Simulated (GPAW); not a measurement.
# Bands by layer and vacuum level of monolayer Nb2CS2, part 3 of 5

How far below the vacuum do the levels of monolayer Nb2CS2 lie, and where along the normal do they sit?

GPAW 26.7.0; DFT, LDA, PAW datasets of GPAW, plane waves, scalar-relativistic.

So far, work function, upper face (eV): step 3 (relaxing the atoms) 6.13.

**4. Bands by layer**

The main run: bands along the zone's path, the DOS and the planar potential.

Input file run.py:

```python
import json
import numpy as np
from ase import Atoms
from ase.parallel import paropen
from gpaw import GPAW, PW, FermiDirac, Mixer, MixerDif, setup_paths

atoms = Atoms(['S', 'Nb', 'C', 'Nb', 'S'],
              cell=[[3.274, 0.0, 0.0], [-1.637, 2.835367, 0.0], [0.0, 0.0, 20.262767]],
              scaled_positions=[[0.333333, 0.666667, 0.636574], [0.0, -0.0, 0.557086], [0.666667, 0.333333, 0.5], [0.333333, 0.666667, 0.442914], [0.0, -0.0, 0.363426]],
              pbc=(True, True, True))
params = dict(mode=PW(500),
              xc='LDA',
              kpts={'size': (12, 12, 1), 'gamma': True},
              occupations=FermiDirac(0.02),
              nbands=-8,
              maxiter=200,
              txt='gs.txt',
              mixer=Mixer(0.05, 8, 80))
atoms.calc = calc = GPAW(**params)
atoms.get_potential_energy()
ef = calc.get_fermi_level()
nk, ns = len(calc.get_ibz_k_points()), calc.get_number_of_spins()
out = dict(free=atoms.get_potential_energy(force_consistent=True), ef=ef, nel=calc.get_number_of_electrons(), cell=atoms.cell[:], frac=atoms.get_scaled_positions(wrap=False),
           eig=[[calc.get_eigenvalues(k, s) for k in range(nk)] for s in range(ns)], forces=atoms.get_forces(apply_constraint=False))
out['v'] = calc.get_electrostatic_potential().mean(axis=(0, 1))
out['site_potential'] = calc.get_atomic_electrostatic_potentials()
dos = calc.dos(shift_fermi_level=False)
e = ef + np.arange(-30, 12, 0.05)
out['e'], out['dos'] = e - ef, dos.raw_dos(e, width=0.12)
kpts = [[0.333333, 0.333333, 0.0], [0.316667, 0.316667, 0.0], [0.3, 0.3, 0.0], [0.283333, 0.283333, 0.0], ..., [0.35, 0.3, 0.0]]  # list cut here
bands = calc.fixed_density(kpts=kpts, symmetry='off', txt='bands.txt', convergence={'bands': -2})
out['band_e'] = [[bands.get_eigenvalues(k, s) for k in range(len(kpts))] for s in range(ns)]
bands.write('bands.gpw', mode='all')
with paropen('out.json', 'w') as f:
    json.dump(out, f, default=lambda a: a.tolist())
```

The run is started by

```console
> OMP_NUM_THREADS=1 mpirun -n 4 gpaw python run.py > run.log
```

Numbers of over 12 decimals in the logs are rounded to 6 here.

Log:

```text
__  _  _
 | _ |_)|_||  |
 |__||  | ||/\| - 26.7.0

units:  Angstrom and eV
cores:  4
OpenMP: True

Versions:

Paths:

Git-hashes:

OMP_NUM_THREADS: 1

Environment variables:
  GPAW_CPUPY:          False
  GPAW_DEBUG:          False
  GPAW_MPI_BACKEND:    cgpaw
  GPAW_MPI_OPTIONS:    None
  GPAW_NO_C_EXTENSION: False
  GPAW_NO_GPU_MPI:     False
  GPAW_TRACE:          False
  GPAW_USE_GPUS:       False

Input parameters:
  mode=PW(ecut=500.0),
  kpts=MonkhorstPack(size=(12, 12, 1), gamma=True),
  maxiter=200,
  mixer=Pulay(name='pulay', nmaxold=8, beta=0.05, weight=80, sigma=0.015, g_ss=None),
  nbands=-8,
  occupations=Occupations(name='fermi-dirac', width=0.02, fixmagmom=False),
  xc=XC(name='LDA')

Diagonalizing LCAO Hamiltonian
Converting LCAO to pw mode

         S

       Nb
            C
         Nb

       S

Atoms  # Å, Bohr magnetons
|   | symbol |         x |        y |         z |    initial magnetic moments |
|---|--------|-----------|----------|-----------|-----------------------------|
| 0 |      S | -0.000002 | 1.890246 | 12.898751 | ( 0.0000,  0.0000,  0.0000) |
| 1 |     Nb |  0.000000 | 0.000000 | 11.288104 | ( 0.0000,  0.0000,  0.0000) |
| 2 |      C |  1.637002 | 0.945121 | 10.131384 | ( 0.0000,  0.0000,  0.0000) |
| 3 |     Nb | -0.000002 | 1.890246 |  8.974663 | ( 0.0000,  0.0000,  0.0000) |
| 4 |      S |  0.000000 | 0.000000 |  7.364016 | ( 0.0000,  0.0000,  0.0000) |

Unit cell  # Å
| periodic |         x |        y |         z |   lengths |     angles |
|----------|-----------|----------|-----------|-----------|------------|
|      yes |  3.274000 | 0.000000 |  0.000000 |  3.274000 |  90.000000 |
|      yes | -1.637000 | 2.835367 |  0.000000 |  3.274000 |  90.000000 |
|      yes |  0.000000 | 0.000000 | 20.262767 | 20.262767 | 120.000002 |

Number of symmetries: 1
Symmetry operations  # r_c * U_cc + t_c -> r_c
|   | kind |            matrix            |
|---|------|------------------------------|
| 0 |  E   |  1, 0, 0,  0, 1, 0,  0, 0, 1 |

BZ-sampling:
  Number of BZ points: 144
  Number of IBZ points: 74

  Monkhorst-Pack size: [12, 12, 1]
  Monkhorst-Pack shift: [0.041667, 0.041667, 0.0]

K-points  # in reciprocal-cell coordinates
|     |                                coordinates |     weight |
|-----|--------------------------------------------|------------|
|   0 | ( -0.00000000,  -0.00000000,   0.00000000) | 0.00694444 |
|   1 | ( -0.00000000,   0.08333333,   0.00000000) | 0.01388889 |
|   2 | ( -0.00000000,   0.16666667,   0.00000000) | 0.01388889 |
|   3 | ( -0.00000000,   0.25000000,   0.00000000) | 0.01388889 |
|   4 | ( -0.00000000,   0.33333333,   0.00000000) | 0.01388889 |
|   5 | ( -0.00000000,   0.41666667,   0.00000000) | 0.01388889 |
|   6 | ( -0.00000000,   0.50000000,   0.00000000) | 0.00694444 |
|   7 | (  0.08333333,  -0.41666667,   0.00000000) | 0.01388889 |
|   8 | (  0.08333333,  -0.33333333,   0.00000000) | 0.01388889 |
|   9 | (  0.08333333,  -0.25000000,   0.00000000) | 0.01388889 |
| ... |                                            |            |
|  73 | (  0.50000000,   0.50000000,   0.00000000) | 0.00694444 |

Plane wave coefficients: 4842
Cutoff: 500.0 eV

Spin-components: 1 (collinear spins)
Bands:           29
Projectors:      27
Spin-degeneracy: 2
Datatype:        complex128

  Storage: CPU
  Wave functions: 161_756_896 bytes (40_439_224 per core)
  Projectors: 167_334_720 bytes (41_833_680 per core)

Parallelization:
  kpt:    4
  domain: 1
  band:   1

Density:
  Valence electrons: 42.0
  Components: 1
  Grid points: [ 18  18 105]
  Charge: 0.0  # |e|

Potential:
  Grid points: [ 18  18 105]

species:
  S:
    name:    Sulfur
    Z:       16.0
    valence: 6
    core:    10
    charge:  0.0  # [|e|]
    file:    S.LDA.gz
    compensation charges:
      type: gauss
      rc: 0.24  # [Å]
      lmax: 2
    cutoffs:
      filter: 1.77  # [Å]
      core: 1.66  # [Å]
    projectors
    | kind |    occ | energy [eV] | rcut [Å] |
    |------|--------|-------------|----------|
    |   3s |  2.000 |     -17.278 |    0.974 |
    |   3p |  4.000 |      -7.106 |    0.979 |
    |    s |        |       9.933 |    0.974 |
    |    p |        |      20.105 |    0.979 |
    |    d |        |       0.000 |    0.900 |

    Using partial waves for S as LCAO basis

  Nb:
    name:    Niobium
    Z:       41.0
    valence: 13
    core:    28
    charge:  0.0  # [|e|]
    file:    Nb.LDA.gz
    compensation charges:
      type: gauss
      rc: 0.40  # [Å]
      lmax: 2
    cutoffs:
      filter: 2.35  # [Å]
      core: 1.51  # [Å]
    projectors
    | kind |    occ | energy [eV] | rcut [Å] |
    |------|--------|-------------|----------|
    |   4s |  2.000 |     -58.430 |    1.323 |
    |   5s |  1.000 |      -4.193 |    1.323 |
    |   4p |  6.000 |     -34.616 |    1.323 |
    |   5p |  0.000 |      -1.221 |    1.323 |
    |   4d |  4.000 |      -3.208 |    1.244 |
    |    d |        |      24.003 |    1.244 |

    Using partial waves for Nb as LCAO basis

  C:
    name:    Carbon
    Z:       6.0
    valence: 4
    core:    2
    charge:  0.0  # [|e|]
    file:    C.LDA.gz
    compensation charges:
      type: gauss
      rc: 0.20  # [Å]
      lmax: 2
    cutoffs:
      filter: 1.14  # [Å]
      core: 1.14  # [Å]
    projectors
    | kind |    occ | energy [eV] | rcut [Å] |
    |------|--------|-------------|----------|
    |   2s |  2.000 |     -13.639 |    0.635 |
    |   2p |  2.000 |      -5.414 |    0.635 |
    |    s |        |      13.573 |    0.635 |
    |    p |        |      21.797 |    0.635 |
    |    d |        |       0.000 |    0.635 |

    Using partial waves for C as LCAO basis

Reference energy: -230259.030542  # eV

eigensolver:
  PPCG
  Converge bands: occupied
  niter=2

density mixing:
  Pulay-Mixer
  Linear mixing parameters: 0.05
  Old densities: 8
  Fourier metric: weight=80, sigma=0.015

occupation numbers:
  Fermi-Dirac:
    width: 0.0200  # eV

poisson solver:
  ecut: 4000.0  # eV

xc functional:
  name: None

Initialization done in: 1.950 s

convergence criteria:
- Maximum [total energy] change in last 3 cyles: 0.0005 eV / valence electron
- Maximum integral of absolute [dens]ity change: 0.0001 electrons / valence electron
- Maximum integral of absolute [eigenst]ate change: 4e-08 eV^2 / valence electron
maximum number of iterations: 200

SCF iterations
|iter     |     time |      energy | eigst |  dens |
|---------|----------|-------------|-------|-------|
|iter:   1|       0s |  -52.873630 | +0.23 |       |
|iter:   2|       4s |  -51.212242 | -1.25 | -0.87 |
|iter:   3|       8s |  -47.441719 | -0.24 | -0.93 |
|iter:   4|      12s |  -47.430757 | -1.69 | -1.39 |
|iter:   5|      16s |  -47.367025 | -2.83 | -1.39 |
|iter:   6|      20s |  -47.233056 | -1.74 | -1.44 |
|iter:   7|      24s |  -47.221333 | -2.66 | -1.80 |
|iter:   8|      28s |  -47.233998c| -2.40 | -1.96 |
|iter:   9|      32s |  -47.215461c| -3.01 | -2.05 |
|iter:  10|      36s |  -47.214396c| -3.72 | -2.47 |
|iter:  11|      41s |  -47.211721c| -3.57 | -2.51 |
|iter:  12|      45s |  -47.211729c| -5.34 | -3.46 |
|iter:  13|      49s |  -47.211731c| -6.22 | -3.55 |
|iter:  14|      53s |  -47.211732c| -5.96 | -3.60 |
|iter:  15|      57s |  -47.211733c| -7.22 | -4.21c|
|iter:  16|      61s |  -47.211732c| -7.34 | -4.25c|
|iter:  17|      63s |  -47.211732c| -7.54c| -4.29c|

Converged in 17 steps
SCF loop duration: 66.811 s (3.930 s/step)
Energy contributions relative to reference atoms: (reference = -230259.030542)

Energy contributions:
  Kinetic:          20.986399
  Coulomb:         -32.708120
  Zero:             -0.166904
  External:          0.000000
  Xc:              -35.320252
  Entropy:          -0.005712
  Spinorbit:         0.000000
  ----------------------------
  Free energy:     -47.214588
  Extrapolated:    -47.211732

dipole moment: (-15.517472, -17.028516, 0.000013)  # |e|*Ang

Fermi level: 0.323
Eigenvalues  # (at kpt = [-0.000, -0.000, 0.000])
| band index |      eig [eV] | occ [0-2] |
|------------|---------------|-----------|
|          0 |       -55.093 |     2.000 |
|        ... |               |           |
|         15 |        -1.778 |     2.000 |
|         16 |        -1.778 |     2.000 |
|         17 |        -1.543 |     2.000 |
|         18 |        -0.618 |     2.000 |
|         19 |        -0.618 |     2.000 |
|         20 |         0.262 |     1.907 |
|         21 |         0.283 |     1.763 |
|         22 |         0.283 |     1.763 |
|         23 |         1.828 |     0.000 |
|         24 |         1.828 |     0.000 |
|         25 |         2.473 |     0.000 |
|         26 |         3.244 |     0.000 |
|         27 |         3.244 |     0.000 |
|         28 |         5.244 |     0.000 |

No gap
No difference between direct/indirect transitions

Forces  # eV/Ang
|        x |        y |        z |
|----------|----------|----------|
|  0.00001 | -0.00001 | -0.12070 |  # S    0
|  0.00001 |  0.00000 |  0.23673 |  # Nb   1
| -0.00003 |  0.00002 |  0.00000 |  # C    2
|  0.00002 | -0.00002 | -0.23673 |  # Nb   3
| -0.00001 |  0.00001 |  0.12070 |  # S    4

Force computation time: 0.353  # s

timing:  # [seconds]
  Total:  108.314  # ━━━━━━━━━━━━━━━━━━━━━━━━━━━━━━━━━━━━━━━━━━━━━━━━━━━━━━━━
  Init:     1.626  # ━
  SCF:     66.811  # ━━━━━━━━━━━━━━━━━━━━━━━━━━━━━━━━━━╸
  Forces:   0.353  #

Max RSS: 355.062  # MiB
```

Elapsed: 1.8 min, on 4 MPI ranks of Arm Neoverse V2, shared host; 7.3 min of CPU time.

Numbers from this step:

```
free energy               : -47.21 eV
Fermi energy              : 0.3228 eV
work function, upper face : 5.834 eV
work function, lower face : 5.834 eV
DOS at the Fermi level    : 2.492 states/eV/cell
```

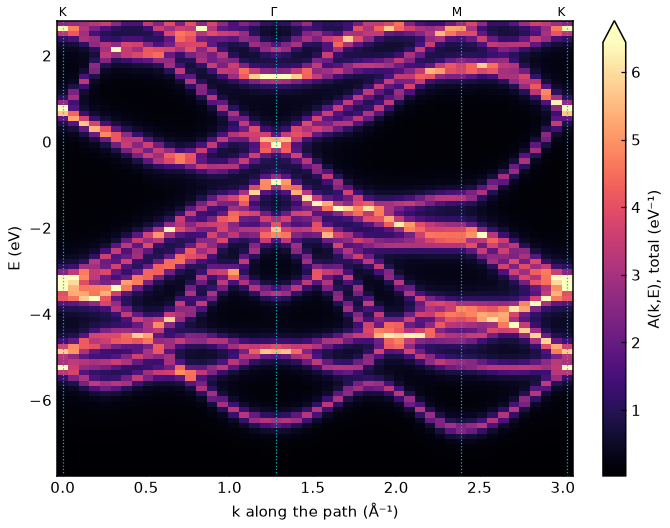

A(k,E), total over k along the path and E. Zero: Fermi level.

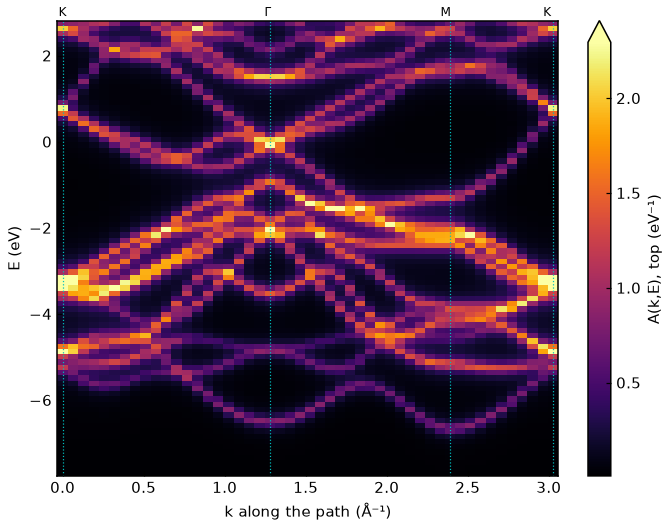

A(k,E), top over k along the path and E. Zero: Fermi level.

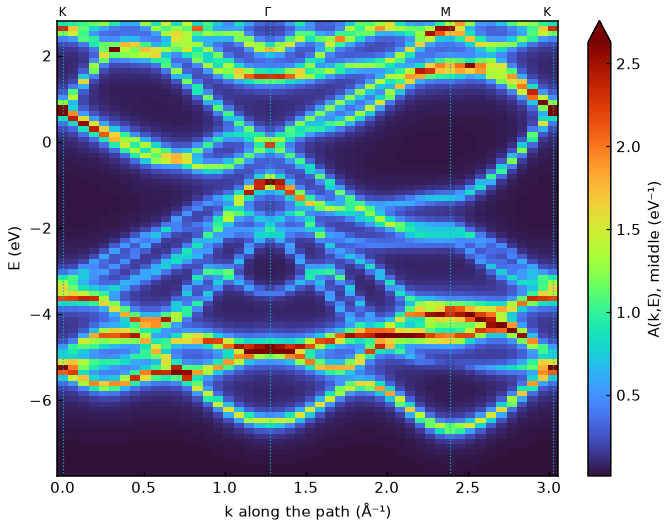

A(k,E), middle over k along the path and E. Zero: Fermi level.

Peaks of A(k,E) at the labelled points: for each region the eleven nearest the zero at most, each over 6 % of that point's highest, and the highest may be left out; weight and spread sum the levels within three half widths or 0.3 eV, so near peaks share levels. Peaks of the spectral function, the first 40 of 73 rows:

```tsv
point	weight on	E (eV)	A (1/eV)	weight near the peak	rms spread of levels (eV)
K	total	-5.26	6.787	2	0
K	total	-4.86	5.798	2	0.044
K	total	-3.62	4.412	3	0.123
K	total	-3.36	8.444	5	0.159
K	total	-3.2	8.259	4	0.087
K	total	0.74	9.58	3	0.001
K	total	2.6	6.574	2	0
K	top	-5.26	1.19	0.315	0
K	top	-4.86	2.523	0.911	0.044
K	top	-3.34	3.366	1.867	0.132
K	top	-3.2	3.554	1.691	0.086
K	top	0.74	2.568	0.803	0.001
K	top	2.6	2.095	0.635	0
K	middle	-5.26	4.407	1.37	0
K	middle	-4.88	0.755	0.178	0.043
K	middle	-3.62	2.286	1.053	0.127
K	middle	-3.36	1.741	1.266	0.17
K	middle	0.74	4.445	1.394	0.001
K	middle	2.6	2.384	0.73	0
Γ	total	-6.5	3.217	1	0
Γ	total	-4.82	6.376	2	0
Γ	total	-3.52	3.275	1	0
Γ	total	-2.1	6.959	3	0.111
Γ	total	-1.88	4.33	3	0.111
Γ	total	-0.94	6.594	2	0
Γ	total	-0.04	9.567	3	0.01
Γ	total	1.5	6.5	2	0
Γ	total	2.14	3.391	1	0
Γ	top	-6.5	0.851	0.265	0
Γ	top	-4.82	0.97	0.301	0
Γ	top	-3.52	1.44	0.445	0
Γ	top	-2.1	2.894	1.235	0.11
Γ	top	-1.88	1.728	1.235	0.11
Γ	top	-0.94	1.585	0.471	0
Γ	top	-0.04	3.606	1.132	0.009
Γ	top	1.5	2.09	0.644	0
Γ	top	2.14	0.802	0.229	0
Γ	middle	-6.5	1.516	0.471	0
Γ	middle	-4.82	4.436	1.399	0
Γ	middle	-3.52	0.395	0.111	0
```

The planar mean, electrostatic potential oscillates, so the rows of the table below give means over windows of 1.64 Å about each position, cut where the curve ends. Its maxima inside the range that stand out by 2 % of the span (Å: eV): 8.1: -5.18, 9.7: -8.97, 10.5: -8.97, 12.2: -5.18. Its minima: 7.3: -17.1, 9.0: -21.3, 10.1: -12.1, 11.3: -21.3, 12.9: -17.1.

From the Fermi level. The planar mean, electrostatic potential by z; means over each step:

```tsv
z (Å)	planar mean, electrostatic potential (eV)
0.82	5.83
2.46	5.83
4.10	5.83
5.74	5.10
7.38	-8.46
9.02	-14.2
10.66	-13.8
12.30	-11.3
13.94	1.64
15.58	5.81
17.22	5.83
18.86	5.83
```

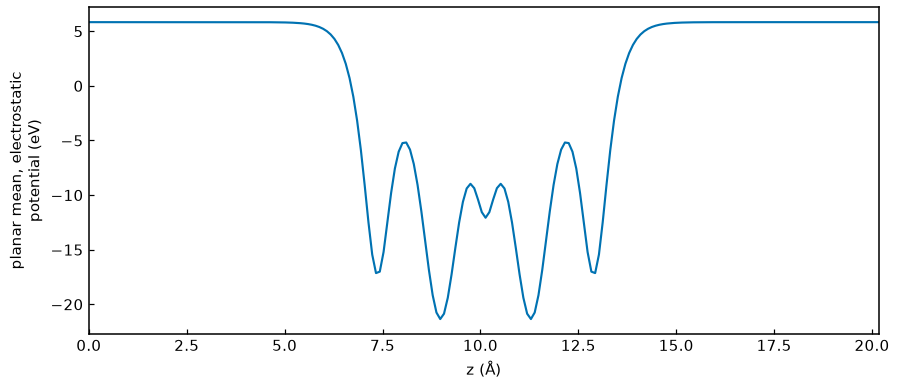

Planar mean, electrostatic potential against z.

The DOS has structure finer than the step of the table below, so its rows give means over 1 eV, whole bins alone (the curve runs from -15 to 2.6 eV). Peaks (eV: height): -12.4: 4.87, -11.0: 4.51, -5.2: 4.67, -4.5: 7.29, -3.0: 4.12, -2.1: 5.22, 2.1: 5.19.

The DOS by E, zero at the Fermi level; means over each step:

```tsv
E (eV)	DOS (states/eV/cell)
-14	0.152
-13	1.84
-12	2.00
-11	1.99
-10	0.00590
-9	0
-8	0
-7	0.127
-6	1.66
-5	3.91
-4	4.54
-3	3.69
-2	3.77
-1	1.80
0	1.45
1	1.51
2	4.38
```

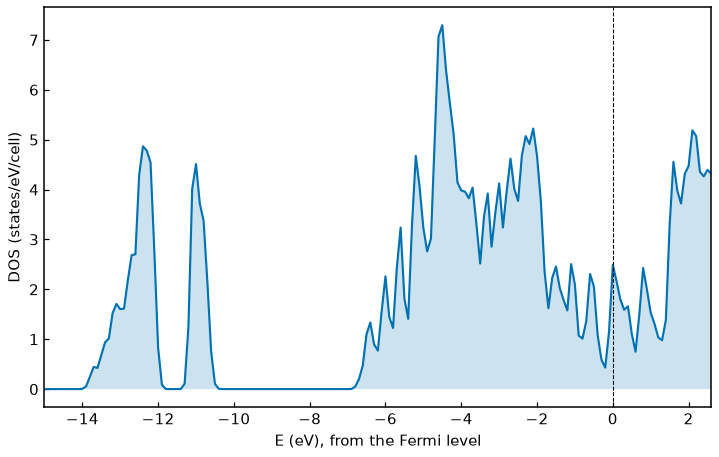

DOS against E.

Electrostatic potential energy averaged over the atom's compensation charge by atom:

```tsv
atom	electrostatic potential energy averaged over the atom's compensation charge (eV)
S1	-186
Nb2	-97
C3	-138
Nb4	-97
S5	-186
```

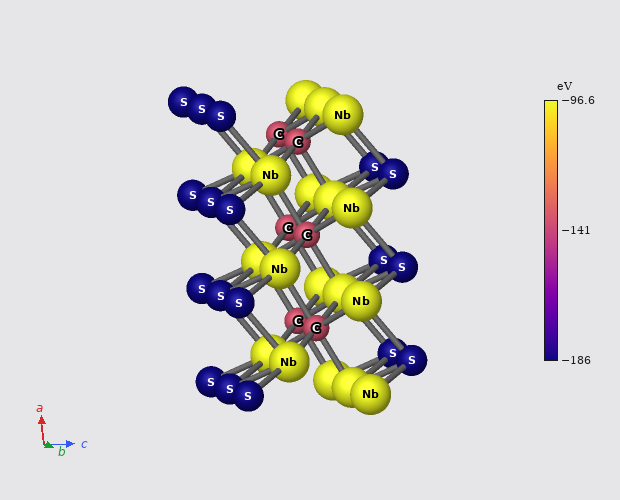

Atoms coloured by electrostatic potential energy averaged over the atom's compensation charge. Bonds to atoms that aren't drawn are left out. 3×2×1 cells are drawn. Some periodic images of atoms are drawn too.

States with weight above 0.08 nearest the zero at K of the zone, within the window kept, -6.7 to 2.8 eV (levels that the program groups as degenerate share a row):

```tsv
E (eV)	weight, total	weight, top	weight, middle
-5.26	2.00	0.32	1.37
-4.90	1.00	0.46	0.07
-4.81	1.00	0.45	0.11
-3.62	1.00	0.18	0.65
-3.36	2.00	0.80	0.41
-3.19	2.00	0.89	0.21
0.74	1.00	0.33	0.35
0.74	2.00	0.48	1.04
2.61	2.00	0.64	0.73
```

States with weight above 0.08 nearest the zero at Γ of the zone, within the window kept, -6.7 to 2.8 eV (levels that the program groups as degenerate share a row):

```tsv
E (eV)	weight, total	weight, top	weight, middle
-6.50	1.00	0.27	0.47
-4.83	2.00	0.30	1.40
-3.51	1.00	0.45	0.11
-2.10	2.00	0.84	0.32
-1.87	1.00	0.40	0.21
-0.94	2.00	0.47	1.06
-0.06	1.00	0.30	0.40
-0.04	2.00	0.83	0.34
1.50	2.00	0.64	0.71
2.15	1.00	0.23	0.54
```

States with weight above 0.08 nearest the zero at M of the zone, within the window kept, -6.7 to 2.8 eV (levels that the program groups as degenerate share a row):

```tsv
E (eV)	weight, total	weight, top	weight, middle
-3.97	1.00	0.19	0.62
-3.84	1.00	0.33	0.35
-2.35	1.00	0.47	0.07
-2.20	1.00	0.41	0.19
-1.99	1.00	0.40	0.20
-1.29	1.00	0.39	0.22
1.61	1.00	0.30	0.41
1.81	1.00	0.25	0.50
2.54	1.00	0.29	0.42
2.66	1.00	0.22	0.57
```

The largest force component on a free atom is 0.237 eV/Å, so the geometry isn't quite at rest for these settings. The work function differs by 0.30 eV from that of the relaxation's coarser mesh, a measure of the mesh error.

(Part 3 of 5 ends here.)

[Logs are printed without paths, hosts, clocks, repeated set-up lines and the standing remarks that a program may print on its own settings, such as how far it seeks lower states.]

[Hosts, paths, dates, database ids (printed as entryN), source tags and the programs' standing remarks are cut or masked in the printed files.]

[Maps of the electrostatic potential energy from the unnamed code leave out the sawtooth potential of an applied field or a dipole correction, so their vacuum need not be flat; work functions include it.]
